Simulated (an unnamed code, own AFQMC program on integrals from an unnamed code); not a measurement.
# CHAlGa (doublet): quantum Monte Carlo beside coupled cluster at scale of all distances = 2.381, cc-pVDZ

How near does AFQMC come to the top of the ladder for CHAlGa (doublet)?

The runs use the unnamed code, Gaussian basis, and an in-house AFQMC program on its integrals; all values are calculated; cc-pVDZ, frozen cores.

The runs, in order: PBE (unrestricted); r2SCAN (unrestricted); PBE0 (unrestricted); B3LYP (unrestricted); wB97M-V (unrestricted); B2PLYP (unrestricted); CCSD(T) on UHF; Phaseless AFQMC, CISD trial on UHF; CCSD(T) on ROHF; Phaseless AFQMC, CISD trial on ROHF.

3 further runs of the same task are left out: 3 that didn't finish. Runs told in other sessions of the task aren't counted.

## Step 1: What is computed

The geometry derives from a PBE0/def2-TZVP stationary point (not a proven minimum). All distances are scaled together. No spin-orbit coupling is included. The filled d shell of Ga may be among the frozen orbitals whatever the setting's name suggests.

4 atoms, charge 0, spin multiplicity 2.

Atoms are counted from 1 here; the program's logs count them from 0.

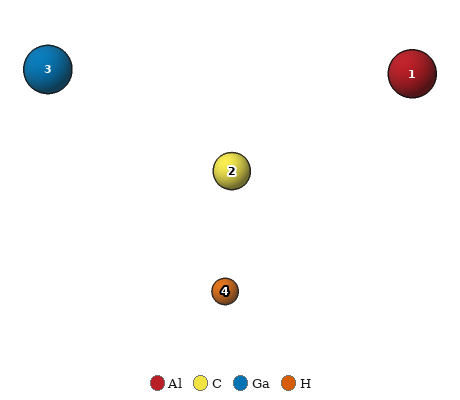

The geometry (aluminium red, carbon yellow, gallium blue, hydrogen orange); atoms are numbered from 1 in the order of the file.

## Step 2: PBE (unrestricted)

Input file in.yaml:

```yaml
crystal:
  periodic: [false, false, false]
  atoms:
    - {symbol: Al, position_ang: [0.000000, -0.531415, 5.449578]}
    - {symbol: C, position_ang: [0.000000, 1.801132, 1.671983]}
    - {symbol: Ga, position_ang: [0.000000, -0.168467, -2.421096]}
    - {symbol: H, position_ang: [0.000000, 4.416534, 1.673152]}
basis:
  gaussian: {orbitals: cc-pVDZ}
magnetization: {spin_polarized: true, initial_magnetization: 1}
hamiltonian: {xc: {name: PBE}}
output: {orbitals: {seedname: orbitals}}
```

Run with:

```sh
> dft run in.yaml --threads 1 --pin off --events-out ev --progress --plain --max-ram 1382MiB
```

Log, shortened:

```text
Functional definition: PBE
  name "PBE"
  cite "Perdew, Burke & Ernzerhof, Phys. Rev. Lett. 77, 3865 (1996) doi:10.1103/PhysRevLett.77.3865"
  parent pbe
[...]
683 factors; integrals over basis functions are off by at most 6.5e-4 eV
[...]
mean field -60002.03353424 eV, -2205.0340615444 hartree, gradient 4.5e-6 eV, S^2 2.420792; 30 other end points of the search recorded, 0 dependent functions left out
reference -60002.03358903 eV, -2205.0340635578 hartree; 26, 25 occupied and 38, 39 virtual orbitals, 683 factors
Total energy: -60002.03358903 eV, -2205.0340635578 hartree
```

Run time: 90 s. Hardware: 1 thread of Intel Xeon Platinum 8375C at 2.90GHz (Ice Lake), shared host.

From the report: ⟨S²⟩ of the determinant 2.421 (pure doublet: 0.75). The determinant of PBE (⟨S²⟩ 2.42) is far from a pure spin state, so its energy mixes those of several spin states; that is harmless only where they are near-degenerate.

## Step 3: r2SCAN (unrestricted)

Edit in.yaml of step 2 so:

```diff
@@ -10,3 +10,2 @@
 magnetization: {spin_polarized: true, initial_magnetization: 1}
-hamiltonian: {xc: {name: PBE}}
-output: {orbitals: {seedname: orbitals}}
+hamiltonian: {xc: {name: r2SCAN}}
```

Launched as before.

Log, shortened:

```text
Functional definition: r2SCAN
  name "r2SCAN"
  cite "Furness, Kaplan, Ning, Perdew & Sun, J. Phys. Chem. Lett. 11, 8208 (2020) doi:10.1021/acs.jpclett.0c02405"
  cite "Furness, Kaplan, Ning, Perdew & Sun, J. Phys. Chem. Lett. 11, 9248 (2020) doi:10.1021/acs.jpclett.0c03077"
  parent r2scan
[...]
683 factors; integrals over basis functions are off by at most 6.5e-4 eV
[...]
mean field -60013.05363841 eV, -2205.4390429026 hartree, gradient 7.9e-6 eV, S^2 2.538009; 23 other end points of the search recorded, 0 dependent functions left out
reference -60013.05366020 eV, -2205.4390437037 hartree; 26, 25 occupied and 38, 39 virtual orbitals, 683 factors
Total energy: -60013.05366020 eV, -2205.4390437037 hartree
```

Run time: 2.3 min. Hardware: 1 thread of Intel Xeon Platinum 8375C at 2.90GHz (Ice Lake), shared host.

From the report: ⟨S²⟩ of the determinant 2.538 (pure doublet: 0.75). The determinant of r2SCAN (⟨S²⟩ 2.54) is far from a pure spin state, so its energy mixes those of several spin states; that is harmless only where they are near-degenerate.

## Step 4: PBE0 (unrestricted)

Edit in.yaml of step 3 so:

```diff
@@ -10,2 +10,3 @@
 magnetization: {spin_polarized: true, initial_magnetization: 1}
-hamiltonian: {xc: {name: r2SCAN}}
+hamiltonian: {xc: {name: PBE0}}
+output: {orbitals: {seedname: orbitals}}
```

Launched as before.

Log, shortened:

```text
Functional definition: PBE0
  name "PBE0"
  cite "Adamo & Barone, J. Chem. Phys. 110, 6158 (1999) doi:10.1063/1.478522"
  cite "Perdew, Burke & Ernzerhof, Phys. Rev. Lett. 77, 3865 (1996) doi:10.1103/PhysRevLett.77.3865"
  parent pbe
[...]
683 factors; integrals over basis functions are off by at most 6.5e-4 eV
[...]
mean field -60003.47031571 eV, -2205.0868622892 hartree, gradient 7.6e-6 eV, S^2 2.619757; 15 other end points of the search recorded, 0 dependent functions left out
reference -60003.47035793 eV, -2205.0868638410 hartree; 26, 25 occupied and 38, 39 virtual orbitals, 683 factors
Total energy: -60003.47035793 eV, -2205.0868638410 hartree
```

Wall time 58 s (1 thread of Intel Xeon Platinum 8375C at 2.90GHz (Ice Lake), shared host).

From the report: ⟨S²⟩ of the determinant 2.620 (pure doublet: 0.75). The determinant of PBE0 (⟨S²⟩ 2.62) is far from a pure spin state, so its energy mixes those of several spin states; that is harmless only where they are near-degenerate.

## Step 5: B3LYP (unrestricted)

Edit in.yaml of step 4 so:

```diff
@@ -10,3 +10,2 @@
 magnetization: {spin_polarized: true, initial_magnetization: 1}
-hamiltonian: {xc: {name: PBE0}}
-output: {orbitals: {seedname: orbitals}}
+hamiltonian: {xc: {name: B3LYP}}
```

Launched as before.

Log, shortened:

```text
Functional definition: B3LYP
  name "B3LYP"
  cite "Stephens, Devlin, Chabalowski & Frisch, J. Phys. Chem. 98, 11623 (1994) doi:10.1021/j100096a001"
  cite "Becke, Phys. Rev. A 38, 3098 (1988) doi:10.1103/PhysRevA.38.3098"
  cite "Lee, Yang & Parr, Phys. Rev. B 37, 785 (1988) doi:10.1103/PhysRevB.37.785"
  cite "Vosko, Wilk & Nusair, Can. J. Phys. 58, 1200 (1980) doi:10.1139/p80-159"
[...]
683 factors; integrals over basis functions are off by at most 6.5e-4 eV
[...]
mean field -60017.17736080 eV, -2205.5905869056 hartree, gradient 3.8e-6 eV, S^2 2.531892; 24 other end points of the search recorded, 0 dependent functions left out
reference -60017.17769082 eV, -2205.5905990337 hartree; 26, 25 occupied and 38, 39 virtual orbitals, 683 factors
Total energy: -60017.17769082 eV, -2205.5905990337 hartree
```

Wall time 81 s (1 thread of Intel Xeon Platinum 8375C at 2.90GHz (Ice Lake), shared host).

From the report: ⟨S²⟩ of the determinant 2.532 (pure doublet: 0.75). The determinant of B3LYP (⟨S²⟩ 2.53) is far from a pure spin state, so its energy mixes those of several spin states; that is harmless only where they are near-degenerate.

## Step 6: wB97M-V (unrestricted)

Edit in.yaml of step 5 so:

```diff
@@ -10,2 +10,3 @@
 magnetization: {spin_polarized: true, initial_magnetization: 1}
-hamiltonian: {xc: {name: B3LYP}}
+hamiltonian: {xc: {name: wB97M-V}}
+output: {orbitals: {seedname: orbitals}}
```

Launched as before.

Log, shortened:

```text
Functional definition: wB97M-V
  name "wB97M-V"
  cite "Mardirossian & Head-Gordon, J. Chem. Phys. 144, 214110 (2016) doi:10.1063/1.4952647"
  cite "Becke, J. Chem. Phys. 107, 8554 (1997) doi:10.1063/1.475007"
  cite "Vydrov & Van Voorhis, J. Chem. Phys. 133, 244103 (2010) doi:10.1063/1.3521275"
  # Of w^i u^j: cxij and so on, Table III.
[...]
  gx(w, u) = 1 - cx + cx01*u + cx10*w
  gss(w, u) = css00 + css04*u^4 + css10*w + css20*w^2 + css43*w^4*u^3
  gos(w, u) = cos00 + cos10*w + (cos20 + cos21*u)*w^2 + (cos60 + cos61*u)*w^6
[...]
      + integral(e_c_pw_mod_opposite_spin*gos(b97_w_opposite, b97_u_opposite)) + vv10(b, c)
683 factors; integrals over basis functions are off by at most 6.5e-4 eV
207 factors; integrals over basis functions are off by at most 3.6e-5 eV
[...]
mean field -60011.04459319 eV, -2205.3652118529 hartree, gradient 8.1e-6 eV, S^2 2.624093; 14 other end points of the search recorded, 0 dependent functions left out
reference -60011.04464605 eV, -2205.3652137953 hartree; 26, 25 occupied and 38, 39 virtual orbitals, 683 factors
Total energy: -60011.04464605 eV, -2205.3652137953 hartree
```

It took 3.6 min on 1 thread of Intel Xeon Platinum 8375C at 2.90GHz (Ice Lake), shared host; peak memory 0.35 GiB.

From the report: ⟨S²⟩ of the determinant 2.624 (pure doublet: 0.75). The determinant of wB97M-V (⟨S²⟩ 2.62) is far from a pure spin state, so its energy mixes those of several spin states; that is harmless only where they are near-degenerate.

## Step 7: B2PLYP (unrestricted)

Edit in.yaml of step 6 so:

```diff
@@ -10,3 +10,3 @@
 magnetization: {spin_polarized: true, initial_magnetization: 1}
-hamiltonian: {xc: {name: wB97M-V}}
-output: {orbitals: {seedname: orbitals}}
+hamiltonian: {xc: {name: B2PLYP}}
+correlation: {electrons: outside_noble_gas}
```

The command is unchanged.

Log, shortened:

```text
Functional definition: B2PLYP
  name "B2PLYP"
  cite "Grimme, J. Chem. Phys. 124, 034108 (2006) doi:10.1063/1.2148954"
  cite "Becke, Phys. Rev. A 38, 3098 (1988) doi:10.1103/PhysRevA.38.3098"
  cite "Lee, Yang & Parr, Phys. Rev. B 37, 785 (1988) doi:10.1103/PhysRevB.37.785"
[...]
683 factors; integrals over basis functions are off by at most 6.5e-4 eV
[...]
mean field -59998.17855579 eV, -2204.8923936991 hartree, gradient 7.9e-9 eV, S^2 2.672646; 20 other end points of the search recorded, 0 dependent functions left out
20 core orbitals not correlated: weight in the atoms' cores, before any rotation towards them, 1.000 or more for the frozen orbitals, at most 0.000 for the correlated occupied ones
reference -59998.17876594 eV, -2204.8924014219 hartree; 6, 5 occupied and 38, 39 virtual orbitals, 683 factors
second order -4.15978933 eV of doubles, -0.00000000 eV of singles
Total energy: -59999.30190906 eV, -2204.9336761703 hartree
```

Run time: 97 s. Hardware: 1 thread of Intel Xeon Platinum 8375C at 2.90GHz (Ice Lake), shared host.

From the report: ⟨S²⟩ of the determinant 2.673 (pure doublet: 0.75). The determinant of B2PLYP (⟨S²⟩ 2.67) is far from a pure spin state, so its energy mixes those of several spin states; that is harmless only where they are near-degenerate.

## Step 8: CCSD(T) on UHF

Edit in.yaml of step 7 so:

```diff
@@ -10,3 +10,2 @@
 magnetization: {spin_polarized: true, initial_magnetization: 1}
-hamiltonian: {xc: {name: B2PLYP}}
-correlation: {electrons: outside_noble_gas}
+correlation: {method: ccsd_t, electrons: outside_noble_gas, hamiltonian_folder: ham}
```

Launched as before.

Log, shortened:

```text
Functional definition: HF
  name "HF"
  cite "Fock, Z. Phys. 61, 126 (1930) doi:10.1007/BF01340294"
  parent pbe
[...]
683 factors; integrals over basis functions are off by at most 6.5e-4 eV
[...]
mean field -59953.60179026 eV, -2203.2542277810 hartree, gradient 2.3e-6 eV, S^2 2.742543; 40 other end points of the search recorded, 0 dependent functions left out
determinant -59953.60179026 eV, -2203.2542277810 hartree, with singles and doubles -59958.13312860 eV, -2203.4207513938 hartree
determinant -59953.60002339 eV, -2203.2541628500 hartree, with singles and doubles -59958.13185952 eV, -2203.4207047560 hartree
determinant -59953.58903945 eV, -2203.2537591975 hartree, with singles and doubles -59958.11919931 eV, -2203.4202395018 hartree
determinant -59953.58550808 eV, -2203.2536294220 hartree, with singles and doubles -59958.11599818 eV, -2203.4201218623 hartree
[...]
determinant -59953.51286636 eV, -2203.2509598880 hartree, with singles and doubles -59958.04948584 eV, -2203.4176775791 hartree
determinant -59953.41492004 eV, -2203.2473604274 hartree, with singles and doubles -59957.90235714 eV, -2203.4122706990 hartree
determinant -59952.97447064 eV, -2203.2311742102 hartree, with singles and doubles -59957.74153618 eV, -2203.4063606379 hartree
determinant -59952.97217730 eV, -2203.2310899318 hartree, with singles and doubles -59957.73847026 eV, -2203.4062479671 hartree
20 core orbitals not correlated: weight in the atoms' cores, before any rotation towards them, 1.000 or more for the frozen orbitals, at most 0.000 for the correlated occupied ones
reference -59953.60179026 eV, -2203.2542277810 hartree; 6, 5 occupied and 38, 39 virtual orbitals, 683 factors
second order -3.09153740 eV of doubles, -0.00000000 eV of singles
cycle   1  -4.54651614 eV  change   -1.8e-6 eV  update   9.0e-6
perturbative correction -0.07661710 eV, -0.0028156265 hartree
Total energy: -59958.22492350 eV, -2203.4241247940 hartree
```

It took 4.8 min on 1 thread of Intel Xeon Platinum 8375C at 2.90GHz (Ice Lake), shared host.

From the report: ⟨S²⟩ of the determinant 2.743 (pure doublet: 0.75); correlation -4.6231 eV; T1 0.039; largest double amplitude 0.10. The determinant of CCSD(T) (⟨S²⟩ 2.74) is far from a pure spin state, so its energy mixes those of several spin states; high orders of coupled cluster remove much of that, low ones don't.

This run also writes the integrals to the folder ham.

(Part 1 of 2 ends here.)
